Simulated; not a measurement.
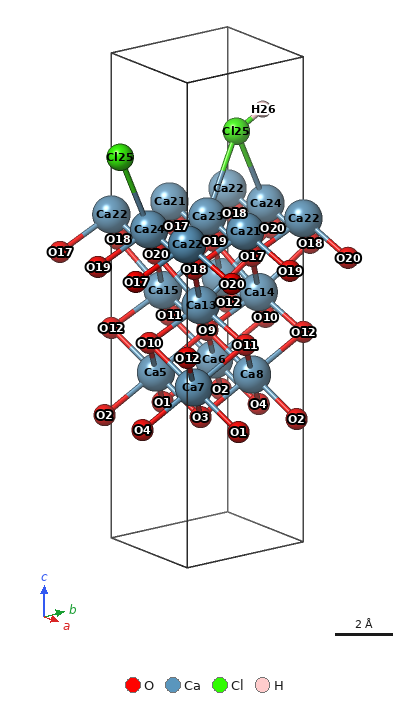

*The input geometry (ball-and-stick view of the cell of the calculation, with the vacuum cut short, seen slightly off an axis; bonded neighbours outside the cell are drawn too; atoms are numbered from 1 in the order of the input). An atom can appear more than once, as a periodic image.*

Run report: Ca12HClO12, geometry relaxation (part 1 of 4)

System: Ca12HClO12 (slab, 26 atoms in the cell).
Method: DFT PBE, scalar-relativistic, plane waves, PAW, no spin polarisation.

The structure derives from an entry of the Crystallography Open Database. The input holds or restrains some coordinates. Forces given for the steps count only the free coordinates. It belongs to a series of runs on one base structure; here: 1 HCl a cell, tilted, over a bridge Ca-Ca site. Figures and captions count atoms from 1; the log counts them from 0 in places.

### Output
```
Engine: dft, x86_64-unknown-linux-gnu
Pseudopotentials: kind: paw
Pseudopotential: O, paw, valence charge 6, recommended cutoff 420 eV (normal), O.paw
Pseudopotential: Ca, paw, valence charge 10, recommended cutoff 420 eV (normal), Ca.paw
Pseudopotential: Cl, paw, valence charge 7, recommended cutoff 420 eV (normal), Cl.paw
Pseudopotential: H, paw, valence charge 1, recommended cutoff 420 eV (normal), H.paw
Functional definition: PBE
  parameter kappa = 0.804
  parameter beta = 0.06672455060314922
  exchange = pbe_x(kappa = kappa, mu = beta*pi^2/3)
  correlation = pbe_c(beta = beta)
Crystal: 26 atoms, lattice volume = 1037.817 Å³
Basis set: ecut = 420 eV, 20413 PW (Γ), exchange–correlation on 96×96×360 points (8 copies of the dense FFT grid, shifted against one another)
Bands: 126, of which v1, the nominal top of the filled ones, is band 100 counted from 1 (99 counted from 0)
Symmetry: 1 space group operations
Space group: P1 (ITA 1), of the structure as read, at distance tolerance 1.0e-4 Å
k-points: 5 of 9 (time reversal used)
Non-local potential: O, projectors of the file, l = 0: 2, l = 1: 2, l = 2: 1
Non-local potential: Ca, projectors of the file, l = 0: 3, l = 1: 2, l = 2: 2
Non-local potential: Cl, projectors of the file, l = 0: 2, l = 1: 2, l = 2: 2
Non-local potential: H, projectors of the file, l = 0: 2, l = 1: 1
PAW form: soft (Blöchl's): semilocal exchange-correlation on the pseudo side does not see the compensation charge
PAW one-centre angular grid: O, 110 points (default); XC on 64 Gauss nodes
PAW one-centre angular grid: Ca, 110 points (default); XC on 64 Gauss nodes
PAW one-centre angular grid: Cl, 110 points (default); XC on 64 Gauss nodes
PAW one-centre angular grid: H, 110 points (default); XC on 64 Gauss nodes
Initial density: superposition of atomic densities (neutral atoms: chi_scale 0, normalization atom), corrected by the library's trained network
Initial wavefunctions: pseudopotential atomic-orbital guess
Functional: x = pbe(κ = 0.804, μ = 0.2195149727645171), c = pbe(β = 0.06672455060314922)
SCF iter   1: F=—  HF=-29727.593540 eV  |F-HF|=—  |Δ(HF+E_count)|=         —  Δρ=1.53e-2  dr2=2.59e1  ethr=1.77e-3  p=1.212 e·Å  D=2.11e-1 V/Å  ΔV_dip=-5.43 eV  dr2_dipole=1.29e1  V_vac-E_F(+/−)=4.02/9.45 eV  ⟨swp⟩=14.0  Hψ=4094  notcnv=0  defer=72
efield: sawtooth ramp at fractional position 0.9936 (placed from the atoms, in the widest stretch of the axis that holds none; the zero of the levels goes with the place), width 0.0400; the density the first Hamiltonian is built on has a dipole p = 1.212 e·Å; the dipole correction subtracts the counter field D = 2.11e-1 V/Å, which shifts the + side's vacuum level by -5.43 eV against the − side's; the planar-averaged density in the ramp window peaks in size at 2.1e-5 e/Å³
preconditioner: auto → LDOS  [insulator: Δε(μ)=0.077 eV  Ē_g=15.351 eV  σ=0.050 eV  W_gap=0.69  n_scr=148 (ndim 8)  ℏωp=15.3 eV  f_vac=0.563  D(μ)=18.69/eV (n_scr^D=80)  ε∞_Penn≈2.0  β→1.0]
SCF iter   2: F=—  HF=-30625.397543 eV  |F-HF|=—  |Δ(HF+E_count)|=    8.98e2  Δρ=3.29e-1  dr2=2.42e4  ethr=1.77e-3  p=7.784 e·Å  D=1.36e0 V/Å  ΔV_dip=-34.84 eV  dr2_dipole=2.39e4  V_vac-E_F(+/−)=-6.28/28.56 eV  ⟨swp⟩=30.4  Hψ=10567  notcnv=0  defer=97  recentre
SCF iter   3: F=—  HF=-29726.883392 eV  |F-HF|=—  |Δ(HF+E_count)|=    8.99e2  Δρ=5.11e-3  dr2=3.08e0  ethr=1.77e-3  p=1.331 e·Å  D=2.32e-1 V/Å  ΔV_dip=-5.96 eV  dr2_dipole=1.68e0  V_vac-E_F(+/−)=3.42/9.38 eV  ⟨swp⟩=8.2  Hψ=3006  notcnv=0  defer=88
SCF iter   4: F=—  HF=-29727.041905 eV  |F-HF|=—  |Δ(HF+E_count)|=   1.59e-1  Δρ=1.55e-2  dr2=1.87e1  ethr=1.54e-3  p=1.303 e·Å  D=2.27e-1 V/Å  ΔV_dip=-5.83 eV  dr2_dipole=7.68e0  V_vac-E_F(+/−)=3.60/9.44 eV  ⟨swp⟩=1.4  Hψ=727  notcnv=0  defer=88  recentre
SCF iter   5: F=—  HF=-29726.966907 eV  |F-HF|=—  |Δ(HF+E_count)|=   7.50e-2  Δρ=6.60e-3  dr2=5.47e0  ethr=1.54e-3  p=1.304 e·Å  D=2.27e-1 V/Å  ΔV_dip=-5.84 eV  dr2_dipole=2.83e0  V_vac-E_F(+/−)=3.59/9.43 eV  ⟨swp⟩=1.4  Hψ=727  notcnv=0  defer=88
SCF iter   6: F=—  HF=-29726.931213 eV  |F-HF|=—  |Δ(HF+E_count)|=   3.57e-2  Δρ=5.88e-3  dr2=3.86e0  ethr=1.54e-3  p=1.309 e·Å  D=2.28e-1 V/Å  ΔV_dip=-5.86 eV  dr2_dipole=2.00e0  V_vac-E_F(+/−)=3.61/9.48 eV  ⟨swp⟩=2.4  Hψ=932  notcnv=0  defer=87
SCF iter   7: F=—  HF=-29726.808080 eV  |F-HF|=—  |Δ(HF+E_count)|=   1.23e-1  Δρ=2.12e-3  dr2=5.35e-1  ethr=1.54e-3  p=1.333 e·Å  D=2.32e-1 V/Å  ΔV_dip=-5.97 eV  dr2_dipole=3.35e-1  V_vac-E_F(+/−)=3.50/9.47 eV  ⟨swp⟩=1.6  Hψ=633  notcnv=0  defer=87
SCF iter   8: F=—  HF=-29726.852540 eV  |F-HF|=—  |Δ(HF+E_count)|=   4.45e-2  Δρ=1.06e-2  dr2=1.20e1  ethr=2.67e-4  p=1.347 e·Å  D=2.35e-1 V/Å  ΔV_dip=-6.03 eV  dr2_dipole=5.29e0  V_vac-E_F(+/−)=3.48/9.51 eV  ⟨swp⟩=2.6  Hψ=962  notcnv=0  defer=87  recentre
SCF iter   9: F=—  HF=-29726.827078 eV  |F-HF|=—  |Δ(HF+E_count)|=   2.55e-2  Δρ=4.81e-3  dr2=2.87e0  ethr=2.67e-4  p=1.381 e·Å  D=2.41e-1 V/Å  ΔV_dip=-6.18 eV  dr2_dipole=1.51e0  V_vac-E_F(+/−)=3.29/9.47 eV  ⟨swp⟩=1.8  Hψ=553  notcnv=0  defer=87
SCF iter  10: F=—  HF=-29726.825823 eV  |F-HF|=—  |Δ(HF+E_count)|=   1.25e-3  Δρ=5.14e-3  dr2=2.96e0  ethr=2.67e-4  p=1.459 e·Å  D=2.54e-1 V/Å  ΔV_dip=-6.53 eV  dr2_dipole=1.43e0  V_vac-E_F(+/−)=2.95/9.48 eV  ⟨swp⟩=2.0  Hψ=732  notcnv=0  defer=87
SCF iter  11: F=—  HF=-29726.803447 eV  |F-HF|=—  |Δ(HF+E_count)|=   2.24e-2  Δρ=3.66e-3  dr2=1.47e0  ethr=2.67e-4  p=1.469 e·Å  D=2.56e-1 V/Å  ΔV_dip=-6.58 eV  dr2_dipole=7.12e-1  V_vac-E_F(+/−)=2.91/9.48 eV  ⟨swp⟩=1.0  Hψ=543  notcnv=0  defer=87
SCF iter  12: F=—  HF=-29726.802127 eV  |F-HF|=—  |Δ(HF+E_count)|=   1.32e-3  Δρ=4.06e-3  dr2=1.96e0  ethr=2.67e-4  p=1.490 e·Å  D=2.60e-1 V/Å  ΔV_dip=-6.67 eV  dr2_dipole=9.56e-1  V_vac-E_F(+/−)=2.84/9.51 eV  ⟨swp⟩=1.4  Hψ=545  notcnv=0  defer=87
SCF iter  13: F=—  HF=-29726.797575 eV  |F-HF|=—  |Δ(HF+E_count)|=   4.55e-3  Δρ=2.51e-3  dr2=7.39e-1  ethr=2.67e-4  p=1.489 e·Å  D=2.60e-1 V/Å  ΔV_dip=-6.66 eV  dr2_dipole=3.60e-1  V_vac-E_F(+/−)=2.84/9.50 eV  ⟨swp⟩=1.4  Hψ=548  notcnv=0  defer=87
SCF iter  14: F=—  HF=-29726.794924 eV  |F-HF|=—  |Δ(HF+E_count)|=   2.65e-3  Δρ=1.50e-3  dr2=2.61e-1  ethr=2.67e-4  p=1.489 e·Å  D=2.60e-1 V/Å  ΔV_dip=-6.67 eV  dr2_dipole=1.28e-1  V_vac-E_F(+/−)=2.84/9.51 eV  ⟨swp⟩=1.4  Hψ=691  notcnv=0  defer=87
SCF iter  15: F=—  HF=-29726.793937 eV  |F-HF|=—  |Δ(HF+E_count)|=   9.87e-4  Δρ=2.89e-4  dr2=7.66e-3  ethr=1.31e-4  p=1.487 e·Å  D=2.59e-1 V/Å  ΔV_dip=-6.66 eV  dr2_dipole=3.86e-3  V_vac-E_F(+/−)=2.84/9.50 eV  ⟨swp⟩=1.0  Hψ=543  notcnv=0  defer=87
SCF iter  16: F=—  HF=-29726.793629 eV  |F-HF|=—  |Δ(HF+E_count)|=   3.08e-4  Δρ=3.20e-4  dr2=1.18e-2  ethr=3.83e-6  p=1.485 e·Å  D=2.59e-1 V/Å  ΔV_dip=-6.65 eV  dr2_dipole=5.56e-3  V_vac-E_F(+/−)=2.85/9.50 eV  ⟨swp⟩=1.0  Hψ=578  notcnv=0  defer=87
SCF iter  17: F=—  HF=-29726.793628 eV  |F-HF|=—  |Δ(HF+E_count)|=   1.19e-6  Δρ=2.43e-4  dr2=6.16e-3  ethr=3.83e-6  p=1.486 e·Å  D=2.59e-1 V/Å  ΔV_dip=-6.65 eV  dr2_dipole=3.06e-3  V_vac-E_F(+/−)=2.85/9.50 eV  ⟨swp⟩=1.0  Hψ=543  notcnv=0  defer=87
SCF iter  18: F=—  HF=-29726.793627 eV  |F-HF|=—  |Δ(HF+E_count)|=   1.00e-6  Δρ=1.55e-4  dr2=2.51e-3  ethr=3.08e-6  p=1.486 e·Å  D=2.59e-1 V/Å  ΔV_dip=-6.65 eV  dr2_dipole=1.24e-3  V_vac-E_F(+/−)=2.85/9.50 eV  ⟨swp⟩=1.0  Hψ=543  notcnv=0  defer=87
SCF iter  19: F=-29726.793623 eV  HF=-29726.793624 eV  |F-HF|=1.57e-6  |Δ(HF+E_count)|=   2.64e-6  Δρ=2.59e-5  dr2=1.07e-5  ethr=2.00e-8  p=1.485 e·Å  D=2.59e-1 V/Å  ΔV_dip=-6.65 eV  dr2_dipole=5.30e-7  V_vac-E_F(+/−)=2.85/9.50 eV  ⟨swp⟩=41.8  Hψ=9356  notcnv=0
SCF 1 converged in 19 iterations: F = -29726.793623 eV  dr2 = 1.07e-5
  Residual-converged pass: ⟨swp⟩=1.0  Hψ=650  notcnv=0  max |occ|·‖R‖ = 7.0e-9 eV (tolerance 1.0e-8 eV)  dr2=1.07e-5  dr2_onsite=1.68e-7  max |Δocc| = 2.4e-10
  greatest PAW one-centre occupation: 0.996 electrons in one spin orbital (limit 2), on the Ca atom at site 20 (counted from 0), in its partial waves of l = 0
relax step   1: F+E_penalty+E_count = -29726.79362288 eV  Δ(F+E_penalty+E_count) = +0.000e0 eV  max|allowed force component| = 8.711e-1 eV/Å  Δτ_max = 0.0000 Å  (19 SCF iters, dr2 threshold 4.00e-5 eV, accepted)
Initial density: handed on by an earlier stage of this run
Initial wavefunctions: those handed on with the density
iter 1 solved again at ethr=7.45e-4 eV; its pass at ethr=3.10e-3 eV (dr2=1.49e0 eV) is discarded
SCF iter   1: F=—  HF=-29726.903559 eV  |F-HF|=—  |Δ(HF+E_count)|=         —  Δρ=5.71e-3  dr2=1.50e0  ethr=7.45e-4  p=1.485 e·Å  D=2.59e-1 V/Å  ΔV_dip=-6.65 eV  dr2_dipole=7.31e-1  V_vac-E_F(+/−)=2.86/9.51 eV  ⟨swp⟩=1.4  Hψ=2333  notcnv=0  defer=89
efield: sawtooth ramp at fractional position 0.9936 (handed on by an earlier solve), width 0.0400; the density the first Hamiltonian is built on has a dipole p = 1.485 e·Å; the dipole correction subtracts the counter field D = 2.59e-1 V/Å, which shifts the + side's vacuum level by -6.65 eV against the − side's; the planar-averaged density in the ramp window peaks in size at 1.8e-6 e/Å³
preconditioner: auto → LDOS  [metal: Δε(μ)=0.033 eV  Ē_g=6.694 eV  σ=0.050 eV  W_gap=0.36  n_scr=148 (ndim 8)  ℏωp=10.7 eV  f_vac=0.560  D(μ)=48.62/eV (n_scr^D=460)  β→1.0]
SCF iter   2: F=—  HF=-29726.853703 eV  |F-HF|=—  |Δ(HF+E_count)|=   4.99e-2  Δρ=2.35e-3  dr2=2.29e-1  ethr=7.45e-4  p=1.444 e·Å  D=2.52e-1 V/Å  ΔV_dip=-6.47 eV  dr2_dipole=8.19e-2  V_vac-E_F(+/−)=3.03/9.50 eV  ⟨swp⟩=2.0  Hψ=772  notcnv=0  defer=89
SCF iter   3: F=—  HF=-29726.855910 eV  |F-HF|=—  |Δ(HF+E_count)|=   2.21e-3  Δρ=8.17e-4  dr2=1.33e-2  ethr=1.14e-4  p=1.442 e·Å  D=2.51e-1 V/Å  ΔV_dip=-6.46 eV  dr2_dipole=5.91e-5  V_vac-E_F(+/−)=3.04/9.50 eV  ⟨swp⟩=2.0  Hψ=951  notcnv=0  defer=90
SCF iter   4: F=—  HF=-29726.853514 eV  |F-HF|=—  |Δ(HF+E_count)|=   2.40e-3  Δρ=3.86e-4  dr2=3.19e-3  ethr=6.64e-6  p=1.438 e·Å  D=2.51e-1 V/Å  ΔV_dip=-6.44 eV  dr2_dipole=3.09e-4  V_vac-E_F(+/−)=3.06/9.50 eV  ⟨swp⟩=3.0  Hψ=1109  notcnv=0  defer=90
SCF iter   5: F=—  HF=-29726.853625 eV  |F-HF|=—  |Δ(HF+E_count)|=   1.11e-4  Δρ=3.54e-4  dr2=3.02e-3  ethr=1.59e-6  p=1.433 e·Å  D=2.50e-1 V/Å  ΔV_dip=-6.41 eV  dr2_dipole=3.34e-4  V_vac-E_F(+/−)=3.09/9.50 eV  ⟨swp⟩=2.0  Hψ=774  notcnv=0  defer=90
SCF iter   6: F=—  HF=-29726.853602 eV  |F-HF|=—  |Δ(HF+E_count)|=   2.25e-5  Δρ=2.94e-4  dr2=1.02e-3  ethr=1.51e-6  p=1.430 e·Å  D=2.49e-1 V/Å  ΔV_dip=-6.40 eV  dr2_dipole=2.18e-5  V_vac-E_F(+/−)=3.10/9.50 eV  ⟨swp⟩=2.0  Hψ=748  notcnv=0  defer=90
SCF iter   7: F=—  HF=-29726.853611 eV  |F-HF|=—  |Δ(HF+E_count)|=   8.70e-6  Δρ=2.76e-4  dr2=5.26e-4  ethr=5.10e-7  p=1.427 e·Å  D=2.49e-1 V/Å  ΔV_dip=-6.39 eV  dr2_dipole=1.70e-5  V_vac-E_F(+/−)=3.11/9.50 eV  ⟨swp⟩=2.0  Hψ=612  notcnv=0  defer=90
SCF iter   8: F=—  HF=-29726.853610 eV  |F-HF|=—  |Δ(HF+E_count)|=   1.18e-6  Δρ=1.24e-4  dr2=1.55e-4  ethr=2.63e-7  p=1.426 e·Å  D=2.49e-1 V/Å  ΔV_dip=-6.39 eV  dr2_dipole=6.13e-6  V_vac-E_F(+/−)=3.12/9.50 eV  ⟨swp⟩=2.0  Hψ=796  notcnv=0  defer=90
SCF iter   9: F=-29726.853655 eV  HF=-29726.853607 eV  |F-HF|=4.85e-5  |Δ(HF+E_count)|=   3.07e-6  Δρ=4.86e-5  dr2=2.76e-5  ethr=2.37e-8  p=1.426 e·Å  D=2.49e-1 V/Å  ΔV_dip=-6.39 eV  dr2_dipole=4.42e-7  V_vac-E_F(+/−)=3.12/9.50 eV  ⟨swp⟩=26.0  Hψ=7194  notcnv=0
SCF 2 converged in 9 iterations: F = -29726.853655 eV  dr2 = 2.76e-5
[... from here on the iterations of each SCF are left out, up to the last one ...]
relax step   2: F+E_penalty+E_count = -29726.85365512 eV  Δ(F+E_penalty+E_count) = -6.003e-2 eV  max|allowed force component| = 4.761e-1 eV/Å  Δτ_max = 0.1952 Å  (9 SCF iters, dr2 threshold 4.74e-5 eV, accepted)
[... from here on the SCF iterations and repeated set-up lines of each step are left out, up to the last step ...]
SCF 3 converged in 10 iterations: F = -29726.894470 eV  dr2 = 6.87e-6
relax step   3: F+E_penalty+E_count = -29726.89447042 eV  Δ(F+E_penalty+E_count) = -4.082e-2 eV  max|allowed force component| = 8.893e-1 eV/Å  Δτ_max = 0.1940 Å  (10 SCF iters, dr2 threshold 1.42e-5 eV, accepted)
SCF 4 converged in 8 iterations: F = -29726.949052 eV  dr2 = 1.81e-5
relax step   4: F+E_penalty+E_count = -29726.94905169 eV  Δ(F+E_penalty+E_count) = -5.458e-2 eV  max|allowed force component| = 2.187e-1 eV/Å  Δτ_max = 0.1957 Å  (8 SCF iters, dr2 threshold 1.00e-4 eV, accepted)
SCF 5 converged in 9 iterations: F = -29726.993573 eV  dr2 = 9.94e-7
relax step   5: F+E_penalty+E_count = -29726.99357295 eV  Δ(F+E_penalty+E_count) = -4.452e-2 eV  max|allowed force component| = 1.498e-1 eV/Å  Δτ_max = 0.1951 Å  (9 SCF iters, dr2 threshold 2.99e-6 eV, accepted)
SCF 6 converged in 12 iterations: F = -29727.045645 eV  dr2 = 5.51e-8
relax step   6: F+E_penalty+E_count = -29727.04564501 eV  Δ(F+E_penalty+E_count) = -5.207e-2 eV  max|allowed force component| = 3.498e-1 eV/Å  Δτ_max = 0.1950 Å  (12 SCF iters, accepted)
SCF 7 converged in 6 iterations: F = -29727.109267 eV  dr2 = 2.35e-5
relax step   7: F+E_penalty+E_count = -29727.10926703 eV  Δ(F+E_penalty+E_count) = -6.362e-2 eV  max|allowed force component| = 6.436e-1 eV/Å  Δτ_max = 0.1915 Å  (6 SCF iters, dr2 threshold 5.74e-5 eV, accepted)
SCF 8 converged in 7 iterations: F = -29727.196345 eV  dr2 = 8.17e-5
relax step   8: F+E_penalty+E_count = -29727.19634540 eV  Δ(F+E_penalty+E_count) = -8.708e-2 eV  max|allowed force component| = 9.793e-1 eV/Å  Δτ_max = 0.1935 Å  (7 SCF iters, dr2 threshold 1.00e-4 eV, accepted)
SCF 9 converged in 7 iterations: F = -29727.325627 eV  dr2 = 4.23e-5
relax step   9: F+E_penalty+E_count = -29727.32562679 eV  Δ(F+E_penalty+E_count) = -1.293e-1 eV  max|allowed force component| = 1.348e0 eV/Å  Δτ_max = 0.1966 Å  (7 SCF iters, dr2 threshold 1.00e-4 eV, accepted)
SCF 10 converged in 11 iterations: F = -29727.536005 eV  dr2 = 3.50e-5
relax step  10: F+E_penalty+E_count = -29727.53600535 eV  Δ(F+E_penalty+E_count) = -2.104e-1 eV  max|allowed force component| = 1.746e0 eV/Å  Δτ_max = 0.1947 Å  (11 SCF iters, dr2 threshold 1.00e-4 eV, accepted)
SCF 11 converged in 12 iterations: F = -29727.929416 eV  dr2 = 3.83e-5
relax step  11: F+E_penalty+E_count = -29727.92941608 eV  Δ(F+E_penalty+E_count) = -3.934e-1 eV  max|allowed force component| = 2.138e0 eV/Å  Δτ_max = 0.1941 Å  (12 SCF iters, dr2 threshold 1.00e-4 eV, accepted)
SCF 12 converged in 11 iterations: F = -29728.621634 eV  dr2 = 6.68e-5
```

The PBE relaxation behind this (26 atoms in its input) took 10 min of wall time on 4 threads of Intel Xeon Platinum 8488C (Sapphire Rapids), with a peak memory of 2.8 GiB. Launch command: `dft run input.yaml --threads 4 --pin off --max-ram 12288MiB --backend cpu --events-out ev --progress --plain --runs-dir out`. The host was shared, so the time is rough. The program was a development build.
